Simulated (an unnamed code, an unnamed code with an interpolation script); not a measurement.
## Settings in Wannier-interpolated G0W0: Al2HgS4 (I-4)

Aim: vary the Wannier model and the GW settings for Al2HgS4 (I-4) and see what the interpolated bands lose.

Calculated with the unnamed code; maximally localised Wannier functions, LDA, plane waves, PAW; PAW set soft_1.

## (1) Starting point

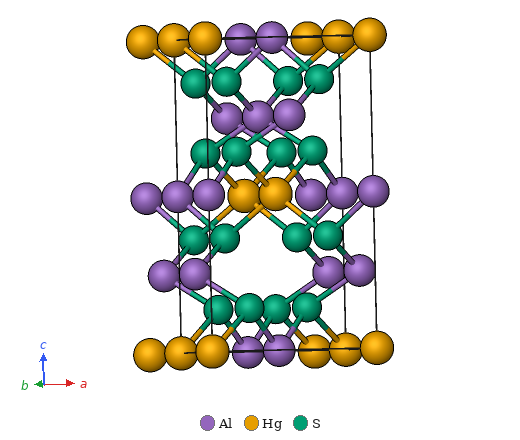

The cell as given, slightly off an axis (aluminium purple, mercury orange, sulfur teal). 1×2×1 cells are drawn. This picture shows the conventional cell, with its axes. Bonds to atoms that aren't drawn are left out. Some periodic images of atoms are drawn too.

The cell and positions come from the Crystallography Open Database and are kept as given unless a step says otherwise. Spin-orbit coupling is left out unless a step names it.

## (2) Wannier model on 8×8×8

Localised functions give a small Hamiltonian that interpolates between mesh points at no cost.

input.yaml reads:

```yaml
crystal:
  lattice:
    - [-2.744, 2.744, 5.13]
    - [2.744, -2.744, 5.13]
    - [2.744, 2.744, -5.13]
  atoms:
    - { symbol: Al, position: [0.5, 0.5, 0.0] }
    - { symbol: Al, position: [0.75, 0.25, 0.5] }
    - { symbol: Hg, position: [0.0, 0.0, 0.0] }
    - { symbol: S, position: [0.397, 0.417, 0.54] }
    - { symbol: S, position: [0.583, 0.123, 0.98] }
    - { symbol: S, position: [0.877, 0.857, 0.46] }
    - { symbol: S, position: [0.143, 0.603, 0.02] }
kpoints:
  mp_grid: { grid: [4, 4, 4] }
hamiltonian:
  xc: lda
  pseudopotentials: { kind: paw, paw: { folder: soft_1 }, xc_functional: pbe }
scf:
  occupations: { method: fixed }
  n_extra_bands: 82
output:
  wannier:
    kmesh: [8, 8, 8]
    projections:
      - { species: Al, l: s, shell: 3 }
      - { species: Al, l: p, shell: 3 }
      - { species: Hg, l: s, shell: 6 }
      - { species: Hg, l: d, shell: 5 }
      - { species: S, l: p, shell: 3 }
    minimise: true
    write_hr: true
    seedname: w
    conv_tol: 1.0e-06
    max_iter: 20000
    stability_check: false
    disentanglement:
      window: [-1.42, 15.23]
      frozen_window: [-1.42, 9.98]
      conv_tol: 1.0e-08
```

On the command line:

```console
$ dft run input.yaml --threads 2 --pin off --max-ram 92160MiB --backend cuda --events-out ev --progress --plain --runs-dir out --devices 1 --max-vram 13GiB
```

Numbers of over 12 decimals in the logs are rounded to 6 here.

Output:

```text
scf.n_extra_bands = 82 over 25 filled bands (N_el = 50.0): the run solves 107 bands
GPUs: using 1 of 1 available (devices: 1).
Engine: dft, x86_64-unknown-linux-gnu
Pseudopotentials: kind: paw
Pseudopotential: Al, paw, valence charge 3, recommended cutoff 420 eV (normal), soft_1/Al.paw
Pseudopotential: Hg, paw, valence charge 20, recommended cutoff 420 eV (normal), soft_1/Hg.paw
Pseudopotential: S, paw, valence charge 6, recommended cutoff 420 eV (normal), soft_1/S.paw
Functional definition: SPW92
  exchange = slater_x
  correlation = pw_c
device memory: the entry about to start is reckoned to put 3.3 GiB on a device that reports 40.5 GiB free (of which the cap on the GPU budget leaves the run 13.0 GiB)
GPU FFT provider: cuFFT
GPU libraries: cuBLAS 13.8.2, cuFFT 12.4.0, cuSOLVER 12.3.4
Crystal: 7 atoms, lattice volume = 154.506 Å³
Basis set: ecut = 420 eV, 3001 PW (Γ)
Bands: 107, of which v1, the nominal top of the filled ones, is band 25 counted from 1 (24 counted from 0)
Symmetry: 4 space group operations
Space group: I-4 (ITA 82), of the structure as read, at distance tolerance 5.4e-5 Å
k-points: 14 of 64 (time reversal used)
Non-local potential: Al, projectors of the file, l = 0: 2, l = 1: 2, l = 2: 1
Non-local potential: Hg, projectors of the file, l = 0: 3, l = 1: 2, l = 2: 2, l = 3: 1
Non-local potential: S, projectors of the file, l = 0: 2, l = 1: 2, l = 2: 1
PAW form: soft (Blöchl's): semilocal exchange-correlation on the pseudo side does not see the compensation charge
PAW frozen core: Al, regenerated for the run's functional, and the local potential with it (the file was generated under x = pbe(κ = 0.804, μ = 0.219515), c = pbe(β = 0.066725))
PAW frozen core: Hg, regenerated for the run's functional, and the local potential with it (the file was generated under x = pbe(κ = 0.804, μ = 0.219515), c = pbe(β = 0.066725))
PAW frozen core: S, regenerated for the run's functional, and the local potential with it (the file was generated under x = pbe(κ = 0.804, μ = 0.219515), c = pbe(β = 0.066725))
PAW one-centre angular grid: Al, 110 points (default); XC on 64 Gauss nodes
PAW one-centre angular grid: Hg, 590 points (default); XC on 64 Gauss nodes
PAW one-centre angular grid: S, 110 points (default); XC on 64 Gauss nodes
Initial density: superposition of atomic densities (chi_scale 0.1, normalization cell, long waves kept (reshape's long-wave potential 0.03 eV rms))
Initial wavefunctions: pseudopotential atomic-orbital guess
GPU buffer pool allocated for 91125 grid points (all kernels)
GPU transforms: local potential and band sums: pruned to the plane-wave sphere, on 45×45×45
Functional: x = slater, c = lda
[...]
E_local      = -4601.137211  (includes V_loc(G=0)·N_el)
  E_nonlocal   = 253.062666
  E_hartree    = 1946.702348
  E_xc         = -635.291898
  E_vxc        = -638.530089  (∫ρ·V_xc dr)
  E_paw        = -12864.103517  (= ΣΔE_a)
  E_vpaw       = -507.959615  (= ΣTr[D̂ρ^β])
  E_aug_tail   = 0.000388  (compensation charges beyond the density's cutoff)
  E_ewald      = -3177.671886
  E_core_change = 1.300369  (= ΣΔE_core)
  E_smearing   = -0.000000  (= −TS)
  E_closure    = 0.000000  (closes the sum)
  Σ components = -18033.721450   (vs F -18033.721450, Δ=0.00e0)
--- Band table (eV; the first three rows and the last of 14) ---
  k-point 0: bands = [... 21 lower, 3.4623, 4.8773, 4.9515, 4.9515, 6.9780, 8.2393, 8.6734, 10.5920, ... 78 higher]
  k-point 1: bands = [... 21 lower, 3.8534, 4.0622, 4.5724, 4.8606, 8.1613, 8.9193, 9.6439, 10.2346, ... 78 higher]
  k-point 2: bands = [... 21 lower, 4.4246, 4.4568, 4.7400, 4.8528, 7.5430, 8.7636, 9.7372, 10.0817, ... 78 higher]
  k-point 13: bands = [... 21 lower, 3.8953, 4.0031, 4.3513, 4.3513, 7.7969, 8.3623, 8.3623, 9.0581, ... 78 higher]
Wannier search: line search 1 of at most 20000: gauge-dependent spread (as the search counts it) 16.5327480 Å², largest recent change 1.4e0 Å² against conv_tol 1.0e-6 Å², 0 stops escaped
Wannier search: line search 100 of at most 20000: gauge-dependent spread (as the search counts it) 12.5539480 Å², largest recent change 3.9e-4 Å² against conv_tol 1.0e-6 Å², 0 stops escaped
Wannier search: line search 200 of at most 20000: gauge-dependent spread (as the search counts it) 12.5497475 Å², largest recent change 4.9e-6 Å² against conv_tol 1.0e-6 Å², 0 stops escaped
Wannier search: line search 300 of at most 20000: gauge-dependent spread (as the search counts it) 12.5493211 Å², largest recent change 4.9e-6 Å² against conv_tol 1.0e-6 Å², 0 stops escaped
Wannier search: line search 400 of at most 20000: gauge-dependent spread (as the search counts it) 12.5488550 Å², largest recent change 6.0e-6 Å² against conv_tol 1.0e-6 Å², 0 stops escaped
Wannier search: line search 500 of at most 20000: gauge-dependent spread (as the search counts it) 11.6085279 Å², largest recent change 3.2e-2 Å² against conv_tol 1.0e-6 Å², 0 stops escaped
Wannier search: line search 600 of at most 20000: gauge-dependent spread (as the search counts it) 6.3959409 Å², largest recent change 2.0e-2 Å² against conv_tol 1.0e-6 Å², 0 stops escaped
Wannier search: line search 700 of at most 20000: gauge-dependent spread (as the search counts it) 6.2640218 Å², largest recent change 6.1e-6 Å² against conv_tol 1.0e-6 Å², 0 stops escaped
[...]
Wannier search: line search 5400 of at most 20000: gauge-dependent spread (as the search counts it) 6.2331123 Å², largest recent change 1.4e-6 Å² against conv_tol 1.0e-6 Å², 0 stops escaped
Wannier search: line search 5500 of at most 20000: gauge-dependent spread (as the search counts it) 6.2329994 Å², largest recent change 1.5e-6 Å² against conv_tol 1.0e-6 Å², 0 stops escaped
Wannier search: line search 5600 of at most 20000: gauge-dependent spread (as the search counts it) 6.2328969 Å², largest recent change 1.3e-6 Å² against conv_tol 1.0e-6 Å², 0 stops escaped
Wannier search: line search 5700 of at most 20000: gauge-dependent spread (as the search counts it) 6.2328015 Å², largest recent change 1.1e-6 Å² against conv_tol 1.0e-6 Å², 0 stops escaped
[key lines of the parts left out:]
SCF converged after 8 iterations
Free energy (F): -18033.721450 eV
Fermi energy:    4.951471 eV
```

It took 2.9 min on 1 × NVIDIA H100 80GB HBM3 (shared by 6 runs) with 2 threads of AMD EPYC 7R13 (Zen 3), shared host; peak memory 2 GiB; 3.6 min of CPU time.

The column dr2 measures how far the density is from self-consistency, as an energy; F and HF (Harris–Foulkes) agree once it is small.

Numbers from this step:

```yaml
gauge_invariant_spread: 59.45 Å²
diagonal_spread: 0.08934 Å²
off_diagonal_spread: 6.143 Å²
total_spread: 65.69 Å²
least_projectability: 0.2404
localisation_steps: 5760
disentanglement_steps: 345
r_m_s_interpolation_error: 8.52e-4 eV
r_m_s_error_near_the_gap: 0.001222 eV
```

Near the gap the model misses directly solved bands by 1.2 meV r.m.s. and by 15 meV at most in the window tested. This tests the starting bands, not the corrections carried with them.

## (3) Wannier model on 4×4×4

Edit input.yaml of step 2 so:

```diff
@@ -23,3 +23,3 @@
   wannier:
-    kmesh: [8, 8, 8]
+    kmesh: [4, 4, 4]
     projections:
```

Output:

```text
[...]
GPUs: using 1 of 1 available (devices: 1).
[...]
GPU FFT provider: cuFFT
GPU libraries: cuBLAS 13.8.2, cuFFT 12.4.0, cuSOLVER 12.3.4
Crystal: 7 atoms, lattice volume = 154.506 Å³
Basis set: ecut = 420 eV, 3001 PW (Γ)
Bands: 107, of which v1, the nominal top of the filled ones, is band 25 counted from 1 (24 counted from 0)
Symmetry: 4 space group operations
[...]
k-points: 14 of 64 (time reversal used)
[...]
GPU buffer pool allocated for 91125 grid points (all kernels)
[...]
SCF iter   1: F=—  HF=-18034.394416 eV  |F-HF|=—  |Δ(HF+E_count)|=         —  Δρ=3.41e-2  dr2=1.92e0  ethr=3.10e-3  ⟨swp⟩=4.0  Hψ=5284  notcnv=0  defer=1111
[...]
SCF iter   8: F=-18033.721450 eV  HF=-18033.721450 eV  |F-HF|=6.18e-11  |Δ(HF+E_count)|=   1.11e-8  Δρ=3.00e-6  dr2=1.59e-8  ethr=2.00e-10  ⟨swp⟩=14.5  Hψ=12841  notcnv=0
SCF 1 converged in 8 iterations: F = -18033.721450 eV  dr2 = 1.59e-8
[...]
NSCF: frozen V_eff on 14 k-points
[...]
SCF converged after 8 iterations
Free energy (F): -18033.721450 eV
[...]
Internal energy: -18033.721450 eV  (E = F + TS)
E sigma→0 (E₀):  -18033.721450 eV
Fermi energy:    4.951471 eV
[...]
--- Band table (eV; the first three rows and the last of 14) ---
  k-point 0: bands = [... 21 lower, 3.4623, 4.8773, 4.9515, 4.9515, 6.9780, 8.2393, 8.6734, 10.5920, ... 78 higher]
  k-point 1: bands = [... 21 lower, 3.8534, 4.0622, 4.5724, 4.8606, 8.1613, 8.9193, 9.6439, 10.2346, ... 78 higher]
  k-point 2: bands = [... 21 lower, 4.4246, 4.4568, 4.7400, 4.8528, 7.5430, 8.7636, 9.7372, 10.0817, ... 78 higher]
  k-point 13: bands = [... 21 lower, 3.8953, 4.0031, 4.3513, 4.3513, 7.7969, 8.3623, 8.3623, 9.0581, ... 78 higher]
[...]
```

It took 19 s on 1 × NVIDIA H100 80GB HBM3 (shared by 6 runs) with 2 threads; peak memory 1.1 GiB.

Numbers from this step:

- gauge-invariant spread: 51.99 Å²
- diagonal spread: 0.06135 Å²
- off-diagonal spread: 6.280 Å²
- total spread: 58.33 Å²
- least projectability: 0.2539
- localisation steps: 1500
- disentanglement steps: 109
- r.m.s. interpolation error: 0.006562 eV
- r.m.s. error near the gap: 0.009390 eV

Near the gap the model misses directly solved bands by 9.4 meV r.m.s. and by 102 meV at most in the window tested. This tests the starting bands, not the corrections carried with them.

Frozen up to 5.03 eV; above it the model need not follow the bands. The electronic bands at the labelled points (eV, zero at the valence-band top; v1 is the highest filled band, c1 the lowest empty one):

```tsv
point	v4	v3	v2	v1	c1	c2	c3	c4
Γ	-1.49	-0.07	0.00	0.00	2.03	3.29	3.72	5.68
X	-0.53	-0.49	-0.21	-0.10	2.59	3.81	4.79	5.26
P	-0.58	-0.51	-0.43	-0.27	2.83	4.03	4.61	5.30
N	-1.16	-0.92	-0.61	-0.18	3.93	4.57	4.78	5.18
Γ	-1.49	-0.07	0.00	0.00	2.03	3.29	3.72	5.68
M	-1.06	-0.95	-0.60	-0.60	2.85	3.41	3.41	4.11
S	-1.29	-1.10	-0.38	-0.12	3.69	3.96	4.33	5.12
jump to S0	-1.29	-1.10	-0.38	-0.12	3.69	3.96	4.33	5.12
Γ	-1.49	-0.07	0.00	0.00	2.03	3.29	3.72	5.68
jump to X	-0.53	-0.49	-0.21	-0.10	2.59	3.81	4.79	5.26
R	-0.64	-0.52	-0.48	-0.15	2.92	4.01	4.89	5.17
jump to G	-0.64	-0.52	-0.48	-0.15	2.92	4.01	4.89	5.17
M	-1.06	-0.95	-0.60	-0.60	2.85	3.41	3.41	4.11
```

The same for Kohn-Sham, solved directly:

```tsv
point	v4	v3	v2	v1	c1	c2	c3	c4
Γ	-1.49	-0.07	0.00	0.00	2.03	3.29	3.72	5.64
X	-0.53	-0.49	-0.21	-0.10	2.59	3.81	4.79	5.13
P	-0.58	-0.51	-0.43	-0.27	2.83	4.03	4.61	5.16
N	-1.16	-0.92	-0.61	-0.18	3.93	4.57	4.78	5.10
Γ	-1.49	-0.07	0.00	0.00	2.03	3.29	3.72	5.64
M	-1.06	-0.95	-0.60	-0.60	2.85	3.41	3.41	4.11
S	-1.29	-1.10	-0.37	-0.12	3.68	3.97	4.31	5.02
S0	-1.29	-1.10	-0.37	-0.12	3.68	3.97	4.31	5.02
Γ	-1.49	-0.07	0.00	0.00	2.03	3.29	3.72	5.64
X	-0.53	-0.49	-0.21	-0.10	2.59	3.81	4.79	5.13
R	-0.63	-0.52	-0.48	-0.15	2.93	4.02	4.91	5.17
G	-0.63	-0.52	-0.48	-0.15	2.93	4.02	4.91	5.17
M	-1.06	-0.95	-0.60	-0.60	2.85	3.41	3.41	4.11
```

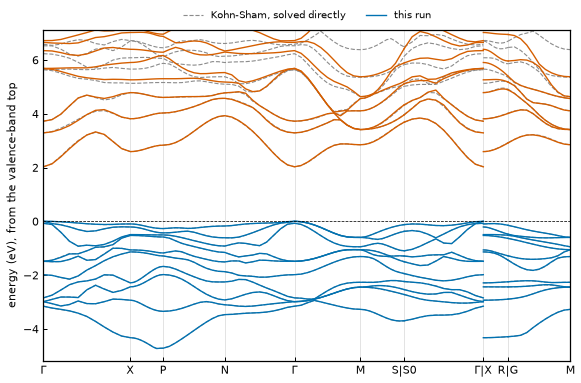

Electronic bands along the path; lines of filled and empty bands in two colours; dashed: Kohn-Sham, solved directly.

## (4) A faulty Wannier input

Edit input.yaml of step 3 so:

```diff
@@ -24,8 +24,3 @@
     kmesh: [4, 4, 4]
-    projections:
-      - { species: Al, l: s, shell: 3 }
-      - { species: Al, l: p, shell: 3 }
-      - { species: Hg, l: s, shell: 6 }
-      - { species: Hg, l: d, shell: 5 }
-      - { species: S, l: p, shell: 3 }
+    projections: [{ species: S, l: p, shell: 3 }]
     minimise: true
```

Output:

```text
scf.n_extra_bands = 82 over 25 filled bands (N_el = 50.0): the run solves 107 bands
GPUs: using 1 of 1 available (devices: 1).
Engine: dft, x86_64-unknown-linux-gnu
Pseudopotentials: kind: paw
Pseudopotential: Al, paw, valence charge 3, recommended cutoff 420 eV (normal), soft_1/Al.paw
Pseudopotential: Hg, paw, valence charge 20, recommended cutoff 420 eV (normal), soft_1/Hg.paw
Pseudopotential: S, paw, valence charge 6, recommended cutoff 420 eV (normal), soft_1/S.paw
Functional definition: SPW92
  exchange = slater_x
  correlation = pw_c
device memory: the entry about to start is reckoned to put 3.3 GiB on a device that reports 52.5 GiB free (of which the cap on the GPU budget leaves the run 13.0 GiB)
GPU FFT provider: cuFFT
GPU libraries: cuBLAS 13.8.2, cuFFT 12.4.0, cuSOLVER 12.3.4
Crystal: 7 atoms, lattice volume = 154.506 Å³
Basis set: ecut = 420 eV, 3001 PW (Γ)
Bands: 107, of which v1, the nominal top of the filled ones, is band 25 counted from 1 (24 counted from 0)
Symmetry: 4 space group operations
Space group: I-4 (ITA 82), of the structure as read, at distance tolerance 5.4e-5 Å
k-points: 14 of 64 (time reversal used)
Non-local potential: Al, projectors of the file, l = 0: 2, l = 1: 2, l = 2: 1
Non-local potential: Hg, projectors of the file, l = 0: 3, l = 1: 2, l = 2: 2, l = 3: 1
Non-local potential: S, projectors of the file, l = 0: 2, l = 1: 2, l = 2: 1
PAW form: soft (Blöchl's): semilocal exchange-correlation on the pseudo side does not see the compensation charge
[...]
NSCF: frozen V_eff on 16 k-points
the Wannier pass solved 16 of the 64 points of its mesh, and has the states at the others by symmetry: states obtained by the crystal's operations at points that were solved too leave a residual of 4.74e-13 eV (read by the count's bands and the next), within 1.11e-5 eV
SCF converged after 8 iterations
Free energy (F): -18033.721450 eV
Harris-Foulkes:  -18033.721450 eV  (|F-HF|=6.18e-11)
Internal energy: -18033.721450 eV  (E = F + TS)
E sigma→0 (E₀):  -18033.721450 eV
Fermi energy:    4.951471 eV
--- Per-component energies (eV) ---
  E_band       = -557.742814
  E_kinetic    = 1043.417291
  E_local      = -4601.137211  (includes V_loc(G=0)·N_el)
  E_nonlocal   = 253.062666
  E_hartree    = 1946.702348
  E_xc         = -635.291898
  E_vxc        = -638.530089  (∫ρ·V_xc dr)
  E_paw        = -12864.103517  (= ΣΔE_a)
  E_vpaw       = -507.959615  (= ΣTr[D̂ρ^β])
  E_aug_tail   = 0.000388  (compensation charges beyond the density's cutoff)
  E_ewald      = -3177.671886
  E_core_change = 1.300369  (= ΣΔE_core)
  E_smearing   = -0.000000  (= −TS)
  E_closure    = 0.000000  (closes the sum)
  Σ components = -18033.721450   (vs F -18033.721450, Δ=0.00e0)
--- Band table (eV; the first three rows and the last of 14) ---
  k-point 0: bands = [... 21 lower, 3.4623, 4.8773, 4.9515, 4.9515, 6.9780, 8.2393, 8.6734, 10.5920, ... 78 higher]
  k-point 1: bands = [... 21 lower, 3.8534, 4.0622, 4.5724, 4.8606, 8.1613, 8.9193, 9.6439, 10.2346, ... 78 higher]
  k-point 2: bands = [... 21 lower, 4.4246, 4.4568, 4.7400, 4.8528, 7.5430, 8.7636, 9.7372, 10.0817, ... 78 higher]
  k-point 13: bands = [... 21 lower, 3.8953, 4.0031, 4.3513, 4.3513, 7.7969, 8.3623, 8.3623, 9.0581, ... 78 higher]
WARN: one of the run's output files is refused, and neither it nor the files that depend on it are written in full: <dir> frozen window holds 20 > num_wann = 12 bands at ik = 0 (ik counts from 0, the k-points of the .win, .mmn and .eig files from 1)
```

Wall time 9.1 s (1 × NVIDIA H100 80GB HBM3 (shared by 6 runs) with 2 threads); peak memory 1 GiB.

The run ended with an error after its SCF cycle had converged; no result of it is taken.

The fault put into this input: trial orbitals that do not span the target bands.

## (5) G0W0: 4×4×4 mesh, 644 empty bands, screening to 150 eV, PAW set soft_1 files

G0W0 replaces the xc potential by the self-energy, built once from these orbitals. Only a window of levels is corrected, while the sums run over the empty bands that the input names.

This step: G0W0 on LDA, plane waves, PAW; PAW set soft_1.

input.yaml, the sections that differ from step 4:

```yaml
scf:
  occupations: { method: fixed }
gw:
  n_empty_bands: 644
  ecut_chi: 150.0
  qp_bands: [v17, c6]
  screening: { model: contour_deformation }
# crystal, kpoints, hamiltonian: as in step 4
# output: removed
```

Output:

```text
GPUs: using 1 of 1 available (devices: 1).
[...]
GPU FFT provider: cuFFT
GPU libraries: cuBLAS 13.8.2, cuFFT 12.4.0, cuSOLVER 12.3.4
Crystal: 7 atoms, lattice volume = 154.506 Å³
Basis set: ecut = 420 eV, 3001 PW (Γ)
Bands: 32, of which v1, the nominal top of the filled ones, is band 25 counted from 1 (24 counted from 0)
Symmetry: 4 space group operations
[...]
k-points: 14 of 64 (time reversal used)
[...]
0    16      1.7936   -18.5543     3.0208   -14.8075  0.7079     1.0535     1.0676  root
[...]
13    28      8.3623    -6.7835    -3.8142   -11.0663  0.7964     8.8336     8.8308  root
    13    29      9.0582    -7.8828    -4.1557   -12.7413  0.7812     9.7682     9.7609  root
    13    30      9.5146    -7.2517    -4.1185   -11.8794  0.7883    10.0277    10.0237  root
    13    31      9.5854    -7.3773    -4.3187   -12.3937  0.7817    10.2908    10.2830  root
[key lines of the parts left out:]
SCF converged after 8 iterations
Free energy (F): -18033.721450 eV
Fermi energy:    4.951491 eV
```

Elapsed: 1.7 min, on 1 × NVIDIA H100 80GB HBM3 (shared by 6 runs) with 2 threads; peak memory 2.2 GiB; 2.7 min of CPU time.

The G0W0 gap on the mesh is 3.274 eV.

[end of part 1 of 2]

[Paths, hosts, dates, memory and timing lines, banners, echoed tables and standing remarks are left out of the program output.]

[Logs are printed without paths, hosts, clocks, repeated set-up lines and the standing remarks that a program may print on its own settings, such as how far it seeks lower states.]

[Runs of the session that timed out or met a known fault of the program may be left out.]

[Hosts, paths, dates, database ids (printed as entryN), source tags and the programs' standing remarks are cut or masked in the printed files.]
